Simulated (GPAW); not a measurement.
**Core-hole calculation of the Sc K edge in ScCd (Pm-3m)**

Aim: the near-edge shape at the Sc K edge of ScCd (Pm-3m), and what the core hole does to it.

Program: GPAW 26.7.0. Level of theory: X-ray absorption from dipole matrix elements to empty bands, plane-wave PAW LDA. Results are calculated unless marked as measured.

### 1. Starting point

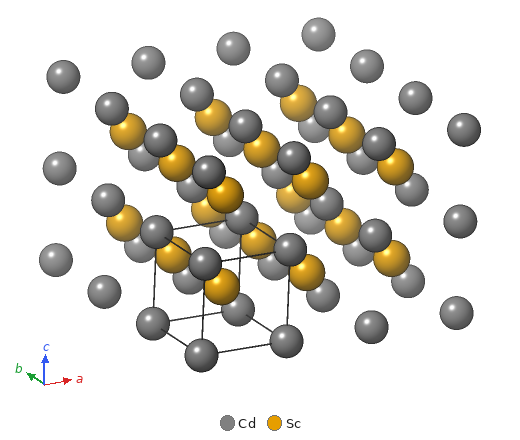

The cell as given, slightly off an axis (cadmium grey, scandium orange). 3×3×2 cells are drawn. Some periodic images of atoms are drawn too.

Structure file:

```xyz
2
Lattice="3.5263 0.0000 0.0000 0.0000 3.5263 0.0000 0.0000 0.0000 3.5263" Properties=species:S:1:pos:R:3 pbc="T T T"
Cd    0.0000    0.0000    0.0000
Sc    1.7631    1.7631    1.7631
```

### 2. Ground state of the crystal

The ground state comes first: it tells whether the system has a gap, which decides how the excited electron is treated.

File scf.py:

```python
import numpy as np
from ase import Atoms
from ase.parallel import parprint, paropen
from gpaw import GPAW, PW, FermiDirac, Mixer, MixerDif, setup_paths
from gpaw.test import gen
setup_paths.insert(0, '.')
gen('Sc', name='nch1s', xcname='LDA', corehole=(1, 0, 0), write_xml=True)
from gpaw.mpi import world
world.barrier()

atoms = Atoms('CdSc',
    cell=[[3.52625559, 0, 0],
     [0, 3.52625559, 0],
     [0, 0, 3.52625559]],
    scaled_positions=[[0, 0, 0],
     [0.5, 0.5, 0.5]],
    pbc=True)
atoms.calc = calc = GPAW(legacy_gpaw=True, mode=PW(430), xc='LDA', setups={1: 'nch1s'},
    kpts={'size': (7, 7, 7), 'gamma': True}, occupations=FermiDirac(0.05),
    charge=0, mixer=Mixer(0.1, 5, 50), maxiter=150,
    convergence={'density': 0.0001}, txt='scf.txt')
energy = atoms.get_potential_energy() + calc.get_reference_energy()
ef = calc.get_fermi_level()
out = dict(energy=energy, fermi=ef, forces=atoms.get_forces().tolist())
parprint(f'all-electron energy {energy:.4f} eV, Fermi level {ef:.4f} eV')
ev = np.array([[calc.get_eigenvalues(k, s) for k in range(len(calc.get_ibz_k_points()))] for s in range(calc.get_number_of_spins())])
out['homo'], out['lumo'], out['counts'] = ev[ev < ef].max(), ev[ev > ef].min(), sorted(set((ev < ef).sum((0, 2)).tolist()))
out['filled'] = (ev[:, 0] < ef).sum(1).tolist()
import json
with paropen('out.json', 'w') as f:
    json.dump(out, f)
```

Command:

```console
> OMP_NUM_THREADS=1 mpirun -n 4 gpaw python scf.py
```

Numbers of over 12 decimals in the logs are rounded to 6 here.

The program printed:

```text
Input parameters:
  convergence: {density: 0.0001}
  kpts: {gamma: True,
         size: (7, 7, 7)}
  maxiter: 150
  mixer: {backend: pulay,
          beta: 0.1,
          method: separate,
          nmaxold: 5,
          weight: 50}
  mode: {ecut: 430.0,
         name: pw}
  occupations: {fixmagmom: False,
                name: fermi-dirac,
                width: 0.05}
  setups: {1: nch1s}

Initialize ...

[... PAW data sets ...]

Reference energy: -172777.594864  # eV

Spin-paired calculation

[... convergence settings ...]
Symmetries present (total): 48
  [... symmetry matrices ...]

343 k-points: 7 x 7 x 7 Monkhorst-Pack grid
20 k-points in the irreducible part of the Brillouin zone
       k-points in crystal coordinates                weights
   0:     0.00000000    0.00000000    0.00000000          1/343
   1:     0.14285714    0.00000000    0.00000000          6/343
   2:     0.14285714    0.14285714    0.00000000         12/343
   3:     0.14285714    0.14285714    0.14285714          8/343
   4:     0.28571429    0.00000000    0.00000000          6/343
   5:     0.28571429    0.14285714    0.00000000         24/343
   6:     0.28571429    0.14285714    0.14285714         24/343
   7:     0.28571429    0.28571429    0.00000000         12/343
   8:     0.28571429    0.28571429    0.14285714         24/343
   9:     0.28571429    0.28571429    0.28571429          8/343
          ...
  19:     0.42857143    0.42857143    0.42857143          8/343

Wave functions: Plane wave expansion
  Cutoff energy: 430.000 eV
  Number of coefficients (min, max): 868, 903
  Pulay-stress correction: 0.000000 eV/Ang^3 (de/decut=0.000000)
  Using FFTW library
  Wavefunction extrapolation:
    Improved wavefunction reuse through dual PAW basis

Occupation numbers: Fermi-Dirac:
  width: 0.0500  # eV

Eigensolver
   Davidson(niter=2)

Densities:
  Coarse grid: 18*18*18 grid
  Fine grid: 36*36*36 grid
  Total Charge: 0.000000

Density mixing:
  Method: separate
  Backend: pulay
  Linear mixing parameter: 0.1
  old densities: 5
  Width of damping distribution: 1.1
  Damping of long wavelength oscillations: 50

[... Hamiltonian set-up ...]
Number of atoms: 2
Number of atomic orbitals: 22
Number of bands in calculation: 18
Number of valence electrons: 23
Bands to converge: occupied

... initialized

Initializing position-dependent things.

Density initialized from atomic densities
Creating initial wave functions:
  18 bands from LCAO basis set

Positions:
   0 Cd     0.000000    0.000000    0.000000    ( 0.0000,  0.0000,  0.0000)
   1 Sc     1.763128    1.763128    1.763128    ( 0.0000,  0.0000,  0.0000)

Unit cell:
           periodic     x           y           z      points  spacing
  1. axis:    yes    3.526256    0.000000    0.000000    18     0.1959
  2. axis:    yes    0.000000    3.526256    0.000000    18     0.1959
  3. axis:    yes    0.000000    0.000000    3.526256    18     0.1959

  Lengths:   3.526256   3.526256   3.526256
  Angles:   90.000000  90.000000  90.000000

Effective grid spacing dv^(1/3) = 0.1959

iter:   1    -7.792961
iter:   2    -7.728350   -0.67  -1.46
iter:   3    -7.555228   -1.10  -1.50
iter:   4    -7.574579   -1.80  -1.90
iter:   5    -7.668501   -1.85  -1.74
iter:   6    -7.544584   -1.69  -2.01
iter:   7    -7.542621   -3.03  -2.64
iter:   8    -7.542390c  -3.86  -3.00
iter:   9    -7.542128c  -3.98  -3.09
iter:  10    -7.542209c  -4.62  -3.65
iter:  11    -7.542209c  -5.35  -4.15c
iter:  12    -7.542202c  -6.08  -4.44c
iter:  13    -7.542152c  -5.74  -4.46c
iter:  14    -7.542142c  -6.11  -4.49c
iter:  15    -7.542142c  -6.88  -4.72c
iter:  16    -7.542142c  -7.43c -4.70c

Converged after 16 iterations.

Dipole moment: (-0.000000, -0.000000, -0.000000) |e|*Ang

Energy contributions relative to reference atoms: (reference = -172777.594864)

Kinetic:         -2.464423
Potential:       +3.162850
External:        +0.000000
XC:              -8.618003
Entropy (-ST):   -0.019029
Local:           +0.386949
SIC:             +0.000000
--------------------------
Free energy:     -7.551656
Extrapolated:    -7.542142

Showing only first 2 kpts
 Kpt  Band  Eigenvalues  Occupancy
  0     9     -0.55534    2.00000
  0    10      6.92214    0.07092
  0    11      6.92214    0.07092
  0    12      9.13400    0.00000

  1     9     -0.27093    2.00000
  1    10      6.77168    0.85397
  1    11      6.92113    0.07231
  1    12      8.70880    0.00000

Fermi level: 6.75697

No gap
No difference between direct/indirect transitions

Forces in eV/Ang:
  0 Cd    0.00000    0.00000    0.00000
  1 Sc    0.00000    0.00000    0.00000
Scalar-relativistic atomic LDA calculation for Sc (Scandium, Z=21)
Core hole in 1s state (1s occupation: 2.0)
600 radial gridpoints.
|------------------------------------------------|
|------------------------------------------------|
[... the atom generator's iteration count ...]

Energy contributions:
-------------------------
Kinetic:     +767.457608
XC:           -37.092069
Potential:  -1492.606323
-------------------------
Total:       -762.240784

state      eigenvalue         ekin         rmax
-----------------------------------------------
1s^2.0 :  -161.115533   213.479235        0.048
2s^2.0 :   -17.378234    36.310250        0.284
2p^6.0 :   -14.259882    35.282801        0.232
3s^2.0 :    -2.010394     7.346128        0.926
3p^6.0 :    -1.233599     6.170333        0.967
3d^1.0 :    -0.125875     2.904225        1.096
4s^2.0 :    -0.157729     0.781674        3.069
4p^0.0 :    -0.055869     0.428549        4.035
-----------------------------------------------
(units: Bohr and Hartree)

Generating PAW setup
Kinetic energy of the core from tauc = 714.815722
Cutoffs:
rc(s)=2.320
rc(p)=2.420
rc(d)=2.260
rc(vbar)=2.260
rc(comp)=2.320
rc(nct)=2.420

Kinetic energy of the core states: 711.275779
Charge: 0.0
Core electrons: 10.0
Valence electrons: 11.0
Pseudo-core charge: 0.000003
Shape function alpha=1.858
Pseudo-electron charge 5.370589
state    eigenvalue         norm
--------------------------------
3s(2) :    -2.010394     0.485647
4s(2) :    -0.157729     0.974367
3p(6) :    -1.233599     0.308068
4p(0) :    -0.055869     0.980668
3d(1) :    -0.125875     0.602148
*d    :     0.874125
--------------------------------

Diagonalizing with gridspacing h=0.050

state   all-electron     PAW
-------------------------------
3s:      -2.010394    -2.010857
3p:      -1.233599    -1.234662
3d:      -0.125875    -0.126424
*f:                    0.063053
-------------------------------
all-electron energy -172785.1370 eV, Fermi level 6.7570 eV
```

Run time: 4.3 s. Hardware: 4 MPI ranks of Arm Neoverse V2, shared host; peak memory 0.17 GiB.

The mesh shows no gap, so the system is treated as a metal and the core electron is put at the Fermi level (neutral cell).

### 3. Spectrum without a core hole, Sc atom 2

This cheap baseline ignores the attraction of the hole: it shows the absorber's empty states as they are in the ground state. The data set with a hole of occupation 0 only carries the core orbital.

The absorber has 8 Cd at 3.05 Å and 6 Sc at 3.53 Å (cube and octahedron, as in bcc, site symmetry m-3m).

File xas.py:

```python
import numpy as np
from ase import Atoms
from ase.parallel import parprint, paropen
from gpaw import GPAW, PW, FermiDirac, Mixer, MixerDif, setup_paths
from gpaw.test import gen
setup_paths.insert(0, '.')
gen('Sc', name='nch1s', xcname='LDA', corehole=(1, 0, 0), write_xml=True)
from gpaw.mpi import world
world.barrier()

atoms = Atoms('CdSc',
    cell=[[3.52625559, 0, 0],
     [0, 3.52625559, 0],
     [0, 0, 3.52625559]],
    scaled_positions=[[0, 0, 0],
     [0.5, 0.5, 0.5]],
    pbc=True)
atoms.calc = calc = GPAW(legacy_gpaw=True, mode=PW(430), xc='LDA', setups={1: 'nch1s'},
    kpts={'size': (10, 10, 10), 'gamma': True}, occupations=FermiDirac(0.1),
    charge=0, mixer=Mixer(0.1, 5, 50), maxiter=150,
    convergence={'density': 0.0001}, txt='scf.txt')
energy = atoms.get_potential_energy() + calc.get_reference_energy()
ef = calc.get_fermi_level()
out = dict(energy=energy, fermi=ef, forces=atoms.get_forces().tolist())
parprint(f'all-electron energy {energy:.4f} eV, Fermi level {ef:.4f} eV')
ev = np.array([[calc.get_eigenvalues(k, s) for k in range(len(calc.get_ibz_k_points()))] for s in range(calc.get_number_of_spins())])
out['homo'], out['lumo'], out['counts'] = ev[ev < ef].max(), ev[ev > ef].min(), sorted(set((ev < ef).sum((0, 2)).tolist()))
out['filled'] = (ev[:, 0] < ef).sum(1).tolist()

from ase.units import Ha
from gpaw.xas import dipole_matrix_elements
nb = int(calc.get_number_of_electrons() / 2) + 34
top = nb
nscf = calc.fixed_density(kpts={'size': (7, 7, 7), 'gamma': True},
    convergence={'eigenstates': 1.0}, txt='nscf.txt')
nscf.diagonalize_full_hamiltonian(nbands=nb)
cell = atoms.cell.array
ops = [cell.T @ U.T @ np.linalg.inv(cell.T) for U in nscf.wfs.kd.symmetry.op_scc]
E = np.arange(-25, 34, 0.1)
fwhm = np.interp(E, [4, 25], [0.9, 3.5])
Y, X, zero, highest = 0, 0, 1e9, 1e9
for spin in range(nscf.get_number_of_spins()):
    wfs = nscf.wfs
    A = dipole_matrix_elements(wfs.setups[1])
    eps = np.zeros((wfs.kd.nibzkpts, nb))
    d = np.zeros((3, A.shape[1], wfs.kd.nibzkpts, nb), complex)
    for kpt in wfs.kpt_u:
        if kpt.s == spin and 1 in kpt.P_ani:
            eps[kpt.k] = kpt.eps_n * Ha
            d[:, :, kpt.k] = (kpt.weight * wfs.nspins / 2) ** 0.5 * np.inner(A, kpt.P_ani[1])
    world.sum(eps)
    world.sum(d)
    T = np.einsum('amkn,bmkn->abkn', d, d.conj()).real
    T = sum(np.einsum('ai,ijkn,bj->abkn', R, T, R) for R in ops) / len(ops)
    empty = eps > ef
    zero, highest = min(zero, eps[empty].min()), min(highest, eps[:, top - 1].min())
    lines = [(eps, T, empty)] if spin == 0 else lines + [(eps, T, empty)]
for eps, T, empty in lines:
    f = np.einsum('aakn->akn', T).reshape(3, -1)
    x = eps.ravel() - zero
    w = np.interp(x, E, fwhm) / 2.35482
    g = np.exp(-0.5 * ((E[:, None] - x) / w) ** 2) / (w * (2 * np.pi) ** 0.5)
    Y = Y + (f * empty.ravel()) @ g.T
    X = X + (f * ~empty.ravel()) @ g.T
out.update(E=E.round(2).tolist(), xas=Y.tolist(), xes=X.tolist(), zero=zero, valid=highest - zero, nk=len(eps), nb=nb)
for i in range(0, len(E), 10):
    parprint(f'{E[i]:7.2f}', *(f'{v:10.3e}' for v in Y[:, i]))
import json
with paropen('out.json', 'w') as f:
    json.dump(out, f)
```

Command:

```console
> OMP_NUM_THREADS=1 mpirun -n 4 gpaw python xas.py
```

The program printed:

```text
Input parameters:
  convergence: {density: 0.0001}
  kpts: {gamma: True,
         size: (10, 10, 10)}
  maxiter: 150
  mixer: {backend: pulay,
          beta: 0.1,
          method: separate,
          nmaxold: 5,
          weight: 50}
  mode: {ecut: 430.0,
         name: pw}
  occupations: {fixmagmom: False,
                name: fermi-dirac,
                width: 0.1}
  setups: {1: nch1s}

Initialize ...

[...]
*d    :     0.874125
--------------------------------

Diagonalizing with gridspacing h=0.050

state   all-electron     PAW
-------------------------------
3s:      -2.010394    -2.010857
3p:      -1.233599    -1.234662
3d:      -0.125875    -0.126424
*f:                    0.063053
-------------------------------
all-electron energy -172785.1358 eV, Fermi level 6.7537 eV
[...]
32.00  9.905e-07  9.905e-07  9.905e-07
  33.00  1.021e-06  1.021e-06  1.021e-06
[key lines of the parts left out:]
Converged after 63 iterations.
Dipole moment: (0.000000, -0.000000, -0.000000) |e|*Ang
Free energy:     -7.575647
Fermi level: 6.75371
```

Run time: 27 s. Hardware: 4 MPI ranks; peak memory 0.27 GiB.

The Sc K spectrum, Sc atom 2, no core hole (energy from the lowest empty level; intensity scaled to a mean of 1 over the first 20 eV):

| E (eV) | intensity |
| --- | --- |
| -2.0 | 0.00 |
| -0.5 | 0.08 |
| 1.0 | 0.39 |
| 2.5 | 0.46 |
| 4.0 | 0.53 |
| 5.5 | 0.78 |
| 7.0 | 0.90 |
| 8.5 | 0.86 |
| 10.0 | 1.46 |
| 11.5 | 1.77 |
| 13.0 | 1.91 |
| 14.5 | 1.09 |
| 16.0 | 0.92 |
| 17.5 | 1.00 |
| 19.0 | 1.03 |
| 20.5 | 1.05 |
| 22.0 | 1.24 |
| 23.5 | 1.44 |
| 25.0 | 1.41 |
| 26.5 | 1.38 |
| 28.0 | 1.41 |
| 29.5 | 1.48 |
| 31.0 | 1.45 |

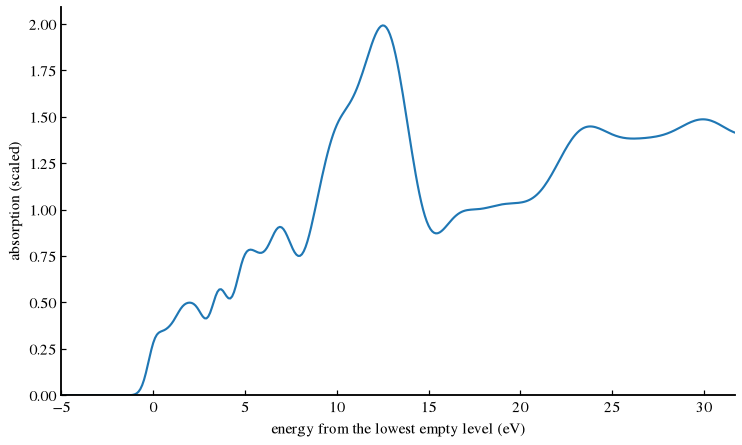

The Sc K edge, Sc atom 2, no core hole: main maxima at 12.5, 23.8 and 29.9 eV.

Main maxima below 30 eV (height): 2.0 eV (0.50), 3.7 eV (0.57), 6.9 eV (0.91), 12.5 eV (1.99), 23.8 eV (1.45) and 29.9 eV (1.49). A K edge sees empty p states, which here mix into the lowest empty bands, so that weight starts at the zero.

The same matrix elements for filled bands give the Sc K emission of Sc atom 2 (ground-state approximation; energy from the lowest empty level, largest value 1):

| E (eV) | emission |
| --- | --- |
| -24.0 | 0.00 |
| -22.5 | 0.00 |
| -21.0 | 0.00 |
| -19.5 | 0.00 |
| -18.0 | 0.00 |
| -16.5 | 0.00 |
| -15.0 | 0.00 |
| -13.5 | 0.00 |
| -12.0 | 0.00 |
| -10.5 | 0.00 |
| -9.0 | 0.16 |
| -7.5 | 0.02 |
| -6.0 | 0.15 |
| -4.5 | 0.49 |
| -3.0 | 0.24 |
| -1.5 | 0.63 |
| 0.0 | 0.38 |
| 1.5 | 0.00 |
| 3.0 | 0.00 |

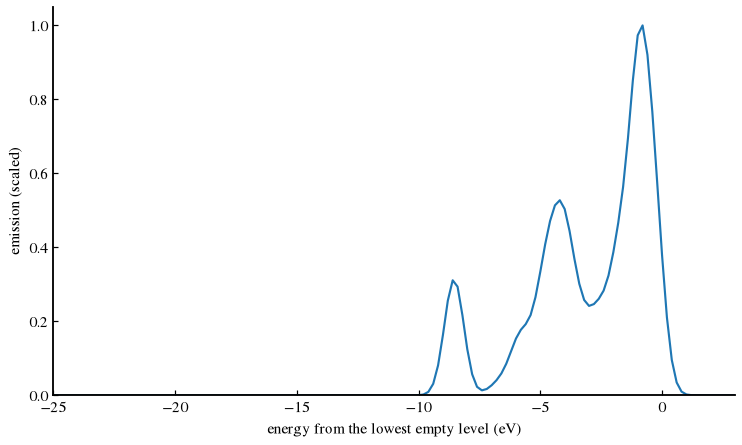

X-ray emission from the filled bands.

Emission maxima: -8.6 eV (0.31), -4.2 eV (0.53) and -0.8 eV (1.00).

### 4. Supercell without a hole, the energy reference

The photon energy needs a difference of total energies, so the cell and mesh of the coming hole run are first run without a hole.

scf.py, as its differences from that of step 2:

```diff
@@ -10,11 +10,25 @@
 
-atoms = Atoms('CdSc',
-    cell=[[3.52625559, 0, 0],
-     [0, 3.52625559, 0],
-     [0, 0, 3.52625559]],
+atoms = Atoms('Cd8Sc8',
+    cell=[[7.05251118, 0, 0],
+     [0, 7.05251118, 0],
+     [0, 0, 7.05251118]],
     scaled_positions=[[0, 0, 0],
-     [0.5, 0.5, 0.5]],
+     [0, 0, 0.5],
+     [0, 0.5, 0],
+     [0.5, 0, 0],
+     [0, 0.5, 0.5],
+     [0.5, 0, 0.5],
+     [0.5, 0.5, 0],
+     [0.5, 0.5, 0.5],
+     [0.25, 0.25, 0.25],
+     [0.25, 0.25, 0.75],
+     [0.25, 0.75, 0.25],
+     [0.75, 0.25, 0.25],
+     [0.25, 0.75, 0.75],
+     [0.75, 0.25, 0.75],
+     [0.75, 0.75, 0.25],
+     [0.75, 0.75, 0.75]],
     pbc=True)
-atoms.calc = calc = GPAW(legacy_gpaw=True, mode=PW(430), xc='LDA', setups={1: 'nch1s'},
-    kpts={'size': (7, 7, 7), 'gamma': True}, occupations=FermiDirac(0.05),
+atoms.calc = calc = GPAW(legacy_gpaw=True, mode=PW(430), xc='LDA', setups={8: 'nch1s'},
+    kpts={'size': (4, 4, 4), 'gamma': True}, occupations=FermiDirac(0.1),
     charge=0, mixer=Mixer(0.1, 5, 50), maxiter=150,
```

Command:

```console
> OMP_NUM_THREADS=1 mpirun -n 4 gpaw python scf.py
```

The program printed:

```text
Input parameters:
  convergence: {density: 0.0001}
  kpts: {gamma: True,
         size: (4, 4, 4)}
  maxiter: 150
  mixer: {backend: pulay,
          beta: 0.1,
          method: separate,
          nmaxold: 5,
          weight: 50}
  mode: {ecut: 430.0,
         name: pw}
  occupations: {fixmagmom: False,
                name: fermi-dirac,
                width: 0.1}
  setups: {8: nch1s}

Initialize ...

[...]
4s(2) :    -0.157729     0.974367
3p(6) :    -1.233599     0.308068
4p(0) :    -0.055869     0.980668
3d(1) :    -0.125875     0.602148
*d    :     0.874125
--------------------------------

Diagonalizing with gridspacing h=0.050

state   all-electron     PAW
-------------------------------
3s:      -2.010394    -2.010857
3p:      -1.233599    -1.234662
3d:      -0.125875    -0.126424
*f:                    0.063053
-------------------------------
all-electron energy -1382281.0778 eV, Fermi level 6.7513 eV
[key lines of the parts left out:]
Converged after 44 iterations.
Dipole moment: (-0.000000, -0.000000, -0.000000) |e|*Ang
Free energy:    -60.590371
Fermi level: 6.75135
```

Wall time 4.3 min (4 MPI ranks); peak memory 0.41 GiB.

Reference energy: -1382281.078 eV with the cores included.

(Part 1 of 2 ends here.)

[Banner, clock and machine lines of the logs are left out without a mark of their own.]

[Logs are printed without paths, hosts, clocks, repeated set-up lines and the standing remarks that a program may print on its own settings, such as how far it seeks lower states.]

[Hosts, paths, dates, database ids (printed as entryN), source tags and the programs' standing remarks are cut or masked in the printed files.]

[Lists of maxima count a maximum above −3 eV only where it reaches 4 % of the highest in the window and stands out from its surroundings by 2 % of it (1.5 % where it reaches 55 %); shoulders and weaker maxima are passed over, and of the rest the first, up to two pre-edge ones and the few strongest are named.]
